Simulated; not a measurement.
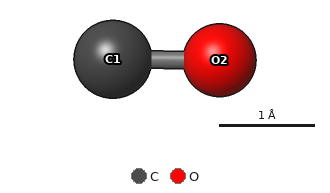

Figure 1. The input geometry (ball-and-stick view, seen at a tilt; atoms are numbered from 1 in the order of the input). Bond lengths as drawn: C–O 1.12 Å.

CO: geometry relaxation

CO, computed with RKS PBE0-D4/def2-TZVP.

Figures and captions count atoms from 1; the log counts them from 0 in places.

### What the program printed
```
Functional definition: PBE0
  name "PBE0"
  cite "Adamo & Barone, J. Chem. Phys. 110, 6158 (1999) doi:10.1063/1.478522"
  cite "Perdew, Burke & Ernzerhof, Phys. Rev. Lett. 77, 3865 (1996) doi:10.1103/PhysRevLett.77.3865"
  parent pbe
  parameter a = 0.25
  parameter kappa = 0.804
  parameter beta = 0.06672455060314922
  exchange = (1 - a)*pbe_x(kappa = kappa, mu = beta*pi^2/3) + a*exact_x
  correlation = pbe_c(beta = beta)
331 factors; their error is unknown
mean field evaluation 1: about -3079.5649 eV, gradient 3.3e1 eV
mean field evaluation 2: about -3075.8115 eV, gradient 5.7e1 eV
mean field evaluation 4: about -3081.1593 eV, gradient 6.3e-1 eV
mean field evaluation 8: about -3081.1718 eV, gradient 1.5e-1 eV
mean field -3081.17184334 eV, -113.2309767494 hartree, gradient 2.3e-5 eV, S^2 0.000000; 0 other end points of the search recorded, 0 dependent functions left out
the calculation of the forces begins
reference -3081.17185928 eV, -113.2309773354 hartree; 7, 7 occupied and 55, 55 virtual orbitals, 331 factors
relax step   1: F+E_penalty+E_count = -3081.18044293 eV  Δ(F+E_penalty+E_count) = +0.000e0 eV  max|allowed force component| = 1.105e-2 eV/Å  Δτ_max = 0.0000 Å  (23 SCF iters, accepted)
these checks for a lower state are left out or cut short: starts, cluster_reference, orbital_swaps, neighbouring_geometries, increment
331 factors; their error is unknown
mean field evaluation 16: about -3081.1600 eV, gradient 1.5e-1 eV
mean field -3081.17184466 eV, -113.2309767981 hartree, gradient 1.9e-5 eV, S^2 0.000000; 0 other end points of the search recorded, 0 dependent functions left out
the calculation of the forces begins
reference -3081.17186061 eV, -113.2309773841 hartree; 7, 7 occupied and 55, 55 virtual orbitals, 331 factors
relax step   2: F+E_penalty+E_count = -3081.18044427 eV  Δ(F+E_penalty+E_count) = -1.337e-6 eV  max|allowed force component| = 1.942e-4 eV/Å  Δτ_max = 0.0001 Å  (28 SCF iters, accepted)
331 factors; their error is unknown
mean field evaluation 32: about -3075.8172 eV, gradient 5.7e1 eV
mean field -3081.17184466 eV, -113.2309767981 hartree, gradient 1.9e-5 eV, S^2 0.000000; 1 other end points of the search recorded, 0 dependent functions left out
the calculation of the forces begins
reference -3081.17186061 eV, -113.2309773841 hartree; 7, 7 occupied and 55, 55 virtual orbitals, 331 factors
Total energy: -3081.18046022 eV, -113.2312934138 hartree
Atom 0 at     0.350702    -0.415202    -2.232211 Å, force     0.000184    -0.000194    -0.000182 eV/Å
Atom 1 at    -0.288155     0.259555    -1.600898 Å, force    -0.000184     0.000194     0.000182 eV/Å
Dipole moment:    -0.015126     0.015976     0.014947 e Å
```

### Trajectory as extended XYZ (Å, eV, eV/Å), 2 frames, from step=1 to step=2
```
2
Properties=species:S:1:pos:R:3:forces:R:3 step=1 energy=-3081.18044
C     0.3507   -0.4152   -2.2323   -0.0105   0.0110   0.0103
O    -0.2882    0.2596   -1.6009    0.0105  -0.0110  -0.0103
2
Properties=species:S:1:pos:R:3:forces:R:3 step=2 energy=-3081.18044
C     0.3507   -0.4152   -2.2322    0.0002  -0.0002  -0.0002
O    -0.2882    0.2596   -1.6009   -0.0002   0.0002   0.0002
```

This output came from the following input.

### Input file
```yaml
crystal:
  periodic: [false, false, false]
  atoms:
    - {symbol: C, position_ang: [0.350744, -0.415246, -2.232253]}
    - {symbol: O, position_ang: [-0.288197, 0.259599, -1.600856]}
basis:
  gaussian: {orbitals: def2-TZVP}
hamiltonian: {xc: pbe0, dispersion: d4}
relax: {f_tol: 0.005, max_steps: 200}
```

Launch command:
```bash
dft run in.yaml --threads 2 --pin off --events-out ev --progress --plain --max-ram 5222MiB
```

### Key numbers

| quantity | value |
| --- | --- |
| outcome | converged |
| total energy | −3081.1805 eV |
| mean-field energy | −3081.1719 eV |
| dispersion energy | −0.0086 eV |
| SCF solution under orbital rotations | stable |
| largest force (length of the vector) at the end | under 0.001 eV/Å |
| dipole moment | 0.13 D |
| hardware | 2 CPU threads, shared host |
| wall time | 0.6 s (CPU time 0.93 s) |
| peak memory | 0.28 GiB |
